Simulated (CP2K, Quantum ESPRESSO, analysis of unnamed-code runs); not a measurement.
## V_O in SnO2 (P4_2/mnm): how far do the levels depend on the basis and the functional? (CP2K)

Question: at which Fermi levels does V_O in SnO2 (P4_2/mnm) change its charge, and how much of the answer depends on the basis and the functional? The model is a cell of 72 host atoms with 1 O taken out.

Main program and level: CP2K 2026.2; CP2K Gaussian and plane waves DFT, PBEsol, SR-DZVP basis, GTH potentials; charged supercells in a uniform background, point-charge correction with alignment at far sites; energies and band edges count from a defect-free reference that was run again at each level.

**What experiment says.**

For SnO2, rutile (undoped SnO2, value from earlier experiment), “Tunable Transparent Conductors Based on SnO2: Theoretical and Experimental Studies of Codoping” (2024, pmc:11656248) quotes earlier work: band gap (band gap of undoped SnO2, quoted experimental value) about 3.6 eV [Literature value quoted in passing in the theory part as a benchmark; sample form …].

### Step 1. Set-up

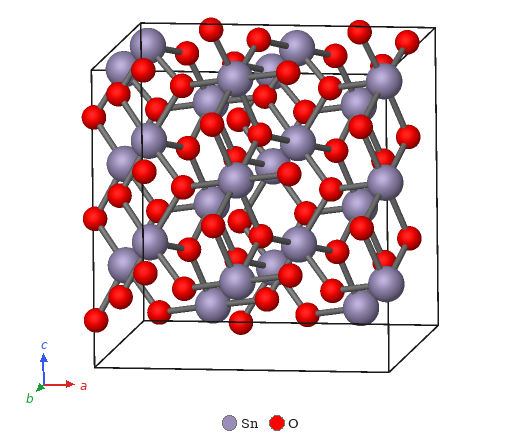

The cell as given, slightly off an axis (tin purple, oxygen red). Bonds to atoms that aren't drawn are left out. Some periodic images of atoms are drawn too.

The cell holds 71 atoms: 24 Sn and 47 O. Its edges and angles: a = 9.530 Å, b = 9.530 Å, c = 9.622 Å, α = 90.0°, β = 90.0°, γ = 90.0°. It derives from SnO2 (space group P4_2/mnm). Nearest the centre at fractional (0.402, 0.596, 0.501): Sn25 at 2.09 Å, Sn67 at 2.10 Å, Sn61 at 2.10 Å, O44 at 2.62 Å, O28 at 2.94 Å, O12 at 2.94 Å, O18 at 2.95 Å, O34 at 2.95 Å.

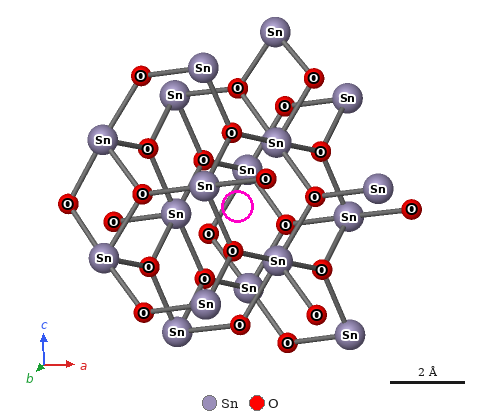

The atoms within 5 Å of the centre. A ring marks the centre wherever it is empty.

Screening for the image-charge correction: ε∞ = (4.78, 4.78, 4.97), ε0 = (13.78, 13.78, 10.42), from a response run on this crystal (DFPT, PBEsol, Quantum ESPRESSO) at that run's own cell.

The cell's shortest repeat is 9.5 Å.

The lattice is that of the generated start and is not relaxed at this level, so the cell is under some stress. The defect cells started from host positions that belonged to a slightly different cell and were relaxed from there (far atoms can keep part of that offset, which is not corrected); the defect-free reference was therefore run again, with its atoms relaxed in this cell from the symmetric sites after random displacements of about 0.02 Å, and all energies, band edges, site potentials and the largest displacements by state count from it. The distances above are those of the first positions.

### Step 2. Band edges

Levels are counted from the valence top, which comes from the defect-free supercell, zone centre alone; the energy of the host comes from the defect-free supercell at the defects' own k-points, so that the host's part of the sampling error cancels.

The reference run again (same program, basis, grids and k-point as the defect cells; input and log not shown here) gives a total energy of -23162.550 eV, 3.817 eV below the mismatched cell, a highest filled level at 4.792 eV and a lowest empty one at 5.567 eV on its own zero.

The gap at this level is 0.78 eV. The plane-wave run of the sampling test gives 0.91 eV with the same functional, on its own k-points and positions; whether basis, potentials, k-points or positions make the difference was not traced.

Test of the sampling: at the zone centre alone the host's energy lies 17 meV an atom above its value on a dense mesh of the primitive cell, both taken in plane waves, close enough for the relaxations, while formation energies at this sampling may be off by a tenth of an eV or more.

### Step 3. Relaxing each charge state

Each state starts from the atoms near the defect displaced at random, so that no symmetry of the ideal site is imposed. An odd electron count needs spin polarisation, and the total moment is held fixed to keep the state apart from its neighbours in spin. Basis functions without a nucleus stand at the vacant site, for electrons that may collect there. Charge −1 is shown in full.

Contents of defect.inp:

```
&GLOBAL
  PROJECT defect
  RUN_TYPE GEO_OPT
  PRINT_LEVEL LOW
&END GLOBAL
&FORCE_EVAL
  METHOD QS
  &DFT
    BASIS_SET_FILE_NAME BASIS_MOLOPT
    POTENTIAL_FILE_NAME GTH_POTENTIALS
    UKS T
    MULTIPLICITY 2
    CHARGE -1
    &MGRID
      CUTOFF 500
      REL_CUTOFF 45
      NGRIDS 5
    &END MGRID
    &QS
      METHOD GPW
      EPS_DEFAULT 1.0E-10
      EXTRAPOLATION USE_PREV_P
    &END QS
    &SCF
      SCF_GUESS ATOMIC
      EPS_SCF 1.0E-5
      MAX_SCF 150
      ADDED_MOS 16 16
      CHOLESKY OFF
      EPS_EIGVAL 1.0E-7
      &DIAGONALIZATION ON
        ALGORITHM STANDARD
      &END DIAGONALIZATION
      &MIXING ON
        METHOD BROYDEN_MIXING
        ALPHA 0.2
        BETA 1.5
        NBUFFER 8
      &END MIXING
      &SMEAR ON
        METHOD FERMI_DIRAC
        ELECTRONIC_TEMPERATURE [K] 116.045
        FIXED_MAGNETIC_MOMENT 1
      &END SMEAR
    &END SCF
    &XC
      &XC_FUNCTIONAL
        &GGA_X_PBE_SOL
        &END GGA_X_PBE_SOL
        &GGA_C_PBE_SOL
        &END GGA_C_PBE_SOL
      &END XC_FUNCTIONAL
    &END XC
    &PRINT
      &KPOINTS ON
      &END KPOINTS
      &MULLIKEN ON
        &EACH
          QS_SCF 0
          GEO_OPT 0
          CELL_OPT 0
          MD 0
        &END EACH
        ADD_LAST NUMERIC
      &END MULLIKEN
      &MO ON
        ENERGIES T
        OCCUPATION_NUMBERS T
        &EACH
          QS_SCF 0
          GEO_OPT 0
          CELL_OPT 0
          MD 0
        &END EACH
        ADD_LAST NUMERIC
      &END MO
      &E_DENSITY_CUBE ON
        STRIDE 2 2 2
        &EACH
          QS_SCF 0
          GEO_OPT 0
          CELL_OPT 0
          MD 0
        &END EACH
        ADD_LAST NUMERIC
      &END E_DENSITY_CUBE
      &V_HARTREE_CUBE ON
        STRIDE 2 2 2
        &EACH
          QS_SCF 0
          GEO_OPT 0
          CELL_OPT 0
          MD 0
        &END EACH
        ADD_LAST NUMERIC
      &END V_HARTREE_CUBE
    &END PRINT
  &END DFT
  &SUBSYS
    &CELL
      A 9.5296360000 0.0000000000 0.0000000000
      B 0.0000000000 9.5296360000 0.0000000000
      C 0.0000000000 0.0000000000 9.6224994000
      PERIODIC XYZ
    &END CELL
    &COORD
      Sn  2.3569346667 2.3731520694 1.5538799306
      Sn  -0.0424703333 -0.0460779306 -0.0973150694
      O   0.8865816667 3.8622940694 1.5423259306
      O   3.8202516667 0.8783390694 1.5418909306
      O   1.4348086667 1.4427070694 -0.0853460694
      O   3.2903126667 3.2966510694 -0.0850080694
      Sn  2.3085097052 2.3721757339 4.8383257353
      Sn  -0.0419473333 -0.0454579306 3.1826549306
      O   0.8942061396 3.8158069438 4.8027280099
      O   3.8208886667 0.8795110694 4.8221219306
      O   1.4346306667 1.4430370694 3.1946309306
      O   3.2593218379 3.2730634676 3.1579435113
      Sn  2.3573296667 2.3730230694 8.1139739306
      Sn  -0.0414393333 -0.0454719306 6.4621509306
      O   0.8856826667 3.8606980694 8.1028009306
      O   3.8200866667 0.8784050694 8.1016219306
      O   1.4330496667 1.4435660694 6.4740329306
      O   3.2989679108 3.2460472913 6.4642932961
      Sn  2.3641898973 7.1239247781 1.5780293984
      Sn  -0.0495013333 4.7801080694 -0.0966500694
      O   0.8876456667 8.6474510694 1.5422639306
      O   3.9197552379 5.7066278325 1.5218985440
      O   1.4567406667 6.2303590694 -0.0826950694
      O   3.3033746667 8.0868140694 -0.0830710694
      Sn  2.3849896957 7.2134762745 4.8340100002
      Sn  -0.0392439940 4.7721817080 3.1345190708
      O   0.9120617278 8.6578083593 4.8633413669
      O   1.4375262097 6.1883743099 3.1766962631
      O   3.2579822323 8.0760805174 3.1845102532
      Sn  2.4102739489 7.1851553742 8.0877506610
      Sn  -0.0618326974 4.8048322232 6.5044979934
      O   0.8873726667 8.6472030694 8.1016049306
      O   3.8512880332 5.6752565392 8.0998192075
      O   1.4698389556 6.2746927339 6.4596710238
      O   3.2984558691 8.0540538542 6.5143014267
      Sn  7.1771496667 2.3628770694 1.5571649306
      Sn  4.7598206667 -0.0363959306 -0.0966010694
      O   5.6762496541 3.8203086879 1.4946178647
      O   8.6613156667 0.8836410694 1.5422669306
      O   6.2421386667 1.4415660694 -0.0817510694
      O   8.0964386667 3.3019380694 -0.0814940694
      Sn  7.1772086667 2.3618560694 4.8369829306
      Sn  4.7688834094 0.0128966764 3.1791456306
      O   5.6257208402 3.8201555064 4.8269261149
      O   8.6613746667 0.8833460694 4.8218659306
      O   6.2426436667 1.4412860694 3.1972749306
      O   8.0971056667 3.3019660694 3.1979789306
      Sn  7.1771456667 2.3617250694 8.1167169306
      Sn  4.7831608086 -0.0398203648 6.4186078058
      O   5.6412108247 3.8028078872 8.0666718113
      O   8.6614126667 0.8835420694 8.1022559306
      O   6.2427586667 1.4407480694 6.4772209306
      O   8.0963216667 3.3018730694 6.4780799306
      Sn  7.1651766667 7.1761890694 1.5555389306
      Sn  4.7726776667 4.7650420694 -0.0957230694
      O   5.6803256667 8.6490590694 1.5429559306
      O   8.6658936667 5.7181870694 1.5428659306
      O   6.2567366667 6.2318250694 -0.0847280694
      O   8.0979846667 8.0998630694 -0.0846990694
      Sn  7.2040707194 7.2119440094 4.8380587817
      Sn  4.7352636399 4.7839356329 3.1544918097
      O   5.7087251284 8.6218599376 4.8530218647
      O   8.6665386667 5.7181510694 4.8223079306
      O   6.2478825333 6.1830003540 3.1987372467
      O   8.0980766667 8.0996840694 3.1952699306
      Sn  7.1661956667 7.1770530694 8.1143819306
      Sn  4.7711795817 4.7795018235 6.5107686754
      O   5.6793596667 8.6485930694 8.1018659306
      O   8.6661416667 5.7183940694 8.1015189306
      O   6.2884749241 6.2285634754 6.4379626617
      O   8.0986716667 8.0998410694 6.4750839306
      Og 3.8349856667 5.6761880694 4.8256289306
    &END COORD
    &KIND Og
      ELEMENT O
      BASIS_SET DZVP-MOLOPT-SR-GTH-q6
      GHOST T
    &END KIND
    &KIND Sn
      BASIS_SET DZVP-MOLOPT-SR-GTH-q4
      POTENTIAL GTH-PBE-q4
    &END KIND
    &KIND O
      BASIS_SET DZVP-MOLOPT-SR-GTH-q6
      POTENTIAL GTH-PBE-q6
    &END KIND
    &PRINT
      &ATOMIC_COORDINATES ON
      &END ATOMIC_COORDINATES
      &CELL ON
      &END CELL
    &END PRINT
  &END SUBSYS
  &PRINT
    &FORCES ON
    &END FORCES
  &END PRINT
&END FORCE_EVAL
&MOTION
  &GEO_OPT
    OPTIMIZER BFGS
    MAX_ITER 80
    MAX_FORCE [eV*angstrom^-1] 0.04
    RMS_FORCE [eV*angstrom^-1] 0.04
    MAX_DR 5.0E-2
    RMS_DR 3.0E-2
  &END GEO_OPT
  &CONSTRAINT
    &FIXED_ATOMS
      LIST 72
    &END FIXED_ATOMS
  &END CONSTRAINT
  &PRINT
    &TRAJECTORY ON
    &END TRAJECTORY
    &CELL ON
    &END CELL
    &FORCES ON
    &END FORCES
    &RESTART OFF
    &END RESTART
    &RESTART_HISTORY OFF
    &END RESTART_HISTORY
  &END PRINT
&END MOTION
```

Started as:

```
$ OMP_NUM_THREADS=1 cp2k.psmp -i defect.inp -o defect.out
```

Numbers of over 12 decimals in the logs are rounded to 6 here.

The program printed:

```text
CP2K| version string:                                       CP2K version 2026.2
 CP2K| Input file name                                                defect.inp

[...]
GLOBAL| Basis set file name                                        BASIS_MOLOPT
 GLOBAL| Potential file name                                      GTH_POTENTIALS
[...]
GLOBAL| Project name                                                     defect
 GLOBAL| Run type                                                        GEO_OPT
[...]
GLOBAL| Total number of message passing processes                             1
 GLOBAL| Number of threads for this process                                    1
[...]
CELL| Volume [angstrom^3]:                                           873.857298
 CELL| Vector a [angstrom]:       9.530     0.000     0.000   |a| =     9.529636
 CELL| Vector b [angstrom]:       0.000     9.530     0.000   |b| =     9.529636
 CELL| Vector c [angstrom]:       0.000     0.000     9.622   |c| =     9.622499
 CELL| Angle (b,c), alpha [degree]:                                    90.000000
 CELL| Angle (a,c), beta  [degree]:                                    90.000000
 CELL| Angle (a,b), gamma [degree]:                                    90.000000
 CELL| Numerically orthorhombic:                                             YES
 CELL| Periodicity                                                           XYZ

[...]
TOTAL NUMBERS AND MAXIMUM NUMBERS

  Total number of            - Atomic kinds:                                   3
                             - Atoms:                                         72
                             - Shell sets:                                    72
                             - Shells:                                       360
                             - Primitive Cartesian functions:                360
                             - Cartesian basis functions:                   1008
                             - Spherical basis functions:                    936

  Maximum angular momentum of- Orbital basis functions:                        2
                             - Local part of the GTH pseudopotential:          2
                             - Non-local part of the GTH pseudopotential:      4

 MODULE QUICKSTEP: ATOMIC COORDINATES IN ANGSTROM

   Atom Kind Element         X             Y             Z       Z(eff)     Mass
[... as in the input ...]

 SCF PARAMETERS         Density guess:                                    ATOMIC
                        --------------------------------------------------------
                        max_scf:                                             150
                        max_scf_history:                                       0
                        max_diis:                                              4
                        --------------------------------------------------------
                        eps_scf:                                        1.00E-05
                        eps_scf_history:                                0.00E+00
                        eps_diis:                                       1.00E-01
                        eps_eigval:                                     1.00E-07
                        --------------------------------------------------------
                        level_shift [a.u.]:                             0.000000
                        added MOs                                        16   16
                        --------------------------------------------------------
                        Mixing method:                            BROYDEN_MIXING
                                                charge density mixing in g-space
                        --------------------------------------------------------
                        Smear method:                                FERMI_DIRAC
                        Electronic temperature [K]:                        116.0
[...]
Spin 2

 Number of electrons:                                                        189
 Number of occupied orbitals:                                                189
 Number of molecular orbitals:                                               205

 Number of orbital functions:                                                936
 Number of independent orbital functions:                                    936

 SCF WAVEFUNCTION OPTIMIZATION

  Step     Update method    Convergence         Total energy    Change
  ------------------------------------------------------------------------------
     1 Broy./Diag. 0.20E+00     0.00001459      -834.9778031589 -8.35E+02
     2 Broy./Diag. 0.20E+00     0.00000303      -834.9777902545  1.29E-05

  *** SCF run converged in     2 steps ***

  Electronic density on regular grids:       -378.9999999979        0.0000000021
  Core density on regular grids:              377.9999999500       -0.0000000500
  Total charge density on r-space grids:       -1.0000000479
  Total charge density g-space grids:          -1.0000000479

  Overlap energy of the core charge distribution:               1.85706e-06
  Self energy of the core charge distribution:              -2130.780328
  Core Hamiltonian energy:                                    598.308541
  Hartree energy:                                             888.196405
  Exchange-correlation energy:                               -190.702411
  Electronic entropic energy:                                  -0.000000
  Fermi energy:                                                 0.253060

  Total energy:                                              -834.977790
  Total energy (extrapolated to T->0):                       -834.977790

 MO| ALPHA EIGENVALUES AND OCCUPATION NUMBERS
 MO|
 MO|  Index      Eigenvalue [a.u.]        Eigenvalue [eV]             Occupation
 [... lower levels ...]
 MO|    181               0.145287               3.953463               1.000000
 MO|    182               0.147008               4.000291               1.000000
 MO|    183               0.148346               4.036689               1.000000
 MO|    184               0.150030               4.082537               1.000000
 MO|    185               0.150304               4.089976               1.000000
 MO|    186               0.150425               4.093272               1.000000
[...]
MO| Sum:                                                             190.000000
 MO| E(Fermi):            0.271265 a.u.          7.381493 eV
 MO| Band gap:            0.044950 a.u.          1.223145 eV

 MO| BETA EIGENVALUES AND OCCUPATION NUMBERS
 MO|
 MO|  Index      Eigenvalue [a.u.]        Eigenvalue [eV]             Occupation
 [... lower levels ...]
[...]
MO|    203               0.361767               9.844190               0.000000
 MO|    204               0.362806               9.872453               0.000000
 MO|    205               0.379155              10.317333               0.000000
 MO| Sum:                                                             189.000000
 MO| E(Fermi):            0.234855 a.u.          6.390722 eV
 MO| Band gap:            0.067625 a.u.          1.840161 eV

  Integrated spin density:                                          1.0000000000
  Integrated absolute spin density:                                 1.0755257482

 The sum of alpha and beta density is written in Cube    file format to the file:

 defect-ELECTRON_DENSITY-1_12.cube

 The spin density is written in Cube    file format to the file:

 defect-SPIN_DENSITY-1_12.cube

 !-----------------------------------------------------------------------------!
                     Mulliken Population Analysis

 #  Atom  Element  Kind  Atomic population (alpha,beta) Net charge  Spin moment
       1     Sn       1         1.198797     1.180124     1.621079     0.018672
       2     Sn       1         1.214263     1.174379     1.611358     0.039884
       3     O        2         3.415991     3.419345    -0.835337    -0.003354
       4     O        2         3.415564     3.416815    -0.832379    -0.001250
       5     O        2         3.415264     3.419295    -0.834559    -0.004031
       6     O        2         3.416381     3.418471    -0.834851    -0.002090
[...]
70     O        2         3.424827     3.397522    -0.822349     0.027305
      71     O        2         3.417559     3.420103    -0.837662    -0.002543
      72     O        3         0.106649     0.022985    -0.129634     0.083665
 # Total charge and spin      190.000000   189.000000    -1.000000     1.000000

 !-----------------------------------------------------------------------------!

 ENERGY| Total FORCE_EVAL ( QS ) energy [hartree]           -834.977790
```

The job ended after 1.5 h (1 thread of Arm Neoverse V1, shared host; peak memory 2.9 GiB).

The trajectory file begins after the first move, so step 0 below is not the start; the moves count from the displaced start. The last entry is the final structure solved once more.

Relaxation path:

| step | energy less that of the first step (eV) |
| --- | --- |
| 0 | 0.0000 |
| 1 | -0.5913 |
| 2 | -0.7102 |
| 3 | -0.7367 |
| 4 | -0.7490 |
| 5 | -0.7566 |
| 6 | -0.7620 |
| 7 | -0.7669 |
| 8 | -0.7711 |
| 9 | -0.7751 |
| 10 | -0.7776 |
| 11 | -0.7793 |
| 12 | -0.7789 |

The atoms that moved most (Å, the mean shift of all atoms taken out):

| atom | dx | dy | dz | length |
| --- | --- | --- | --- | --- |
| O29 | 0.133 | -0.089 | 0.038 | 0.165 |
| O34 | 0.077 | -0.131 | -0.059 | 0.163 |
| O35 | 0.091 | -0.066 | -0.115 | 0.160 |
| O38 | -0.025 | 0.008 | 0.147 | 0.150 |
| Sn67 | -0.057 | 0.021 | -0.118 | 0.133 |
| O32 | 0.043 | -0.049 | -0.111 | 0.129 |
| Sn31 | 0.063 | -0.055 | -0.099 | 0.129 |
| O28 | 0.112 | -0.046 | 0.043 | 0.128 |

Neighbours of the ideal centre at the end:

| atom | distance (Å) |
| --- | --- |
| Sn67 | 1.995 |
| Sn61 | 2.029 |
| Sn25 | 2.073 |
| O44 | 2.580 |
| O34 | 2.814 |
| O35 | 2.825 |
| O28 | 2.837 |
| O29 | 2.848 |
| O18 | 2.879 |
| O70 | 2.897 |
| O12 | 2.902 |

Energies on the run's own zero. States near gap, by row:

| spin | k | band | energy (eV) | filled by count |
| --- | --- | --- | --- | --- |
| up | 0 | 186 | 4.093 | 1 |
| up | 0 | 187 | 4.124 | 1 |
| up | 0 | 188 | 4.674 | 1 |
| up | 0 | 189 | 4.702 | 1 |
| up | 0 | 190 | 6.477 | 1 |
| up | 0 | 191 | 7.7 | 0 |
| up | 0 | 192 | 7.847 | 0 |
| up | 0 | 193 | 8.7 | 0 |
| up | 0 | 194 | 8.723 | 0 |
| down | 0 | 185 | 4.099 | 1 |
| down | 0 | 186 | 4.107 | 1 |
| down | 0 | 187 | 4.134 | 1 |
| down | 0 | 188 | 4.688 | 1 |
| down | 0 | 189 | 4.869 | 1 |
| down | 0 | 190 | 6.71 | 0 |
| down | 0 | 191 | 7.787 | 0 |
| down | 0 | 192 | 8.03 | 0 |
| down | 0 | 193 | 8.727 | 0 |

The states that were run, at the zone centre alone, on 1 thread of Arm Neoverse V1, shared host:

| charge | moment (μB) | outcome | structures computed | largest displacement of a host atom from its site (Å) | lowest empty less highest filled level (eV) | time |
| --- | --- | --- | --- | --- | --- | --- |
| 0 | 0 | converged | 11 | 0.12 | 1.98 | 32 min |
| +2 | 0 | converged | 20 | 0.22 | 0.48 | 58 min |
| +1 | 1 | not converged | - | - | - | 61 min |
| −1 | 1 | converged | 13 | 0.10 | 0.23 | 1.5 h |

Against the host's sites the lattice moves most at charge +2 (0.22 Å); the smallest move among the states is 0.10 Å.

(Continued in part 2 of 2.)

[Logs are printed without paths, hosts, clocks, repeated set-up lines and the standing remarks that a program may print on its own settings, such as how far it seeks lower states.]

[Hosts, paths, dates, database ids (printed as entryN), source tags and the programs' standing remarks are cut or masked in the printed files.]

[For some hosts the program warned that the k-mesh of the response run may be too coarse for force constants and the static dielectric constant; such warnings are not shown here.]

[Charge tables in the logs are Mulliken or Hirshfeld populations, whose sizes and signs can differ; where basis functions stand at a vacancy, SIESTA counts their charge against the missing atom's valence.]

[In relaxation paths of CP2K, step 0 can be the structure after the first move, since the trajectory file begins there, and the last row can be the final structure solved once more.]

[This study's Quantum ESPRESSO runs used version 7.5.]
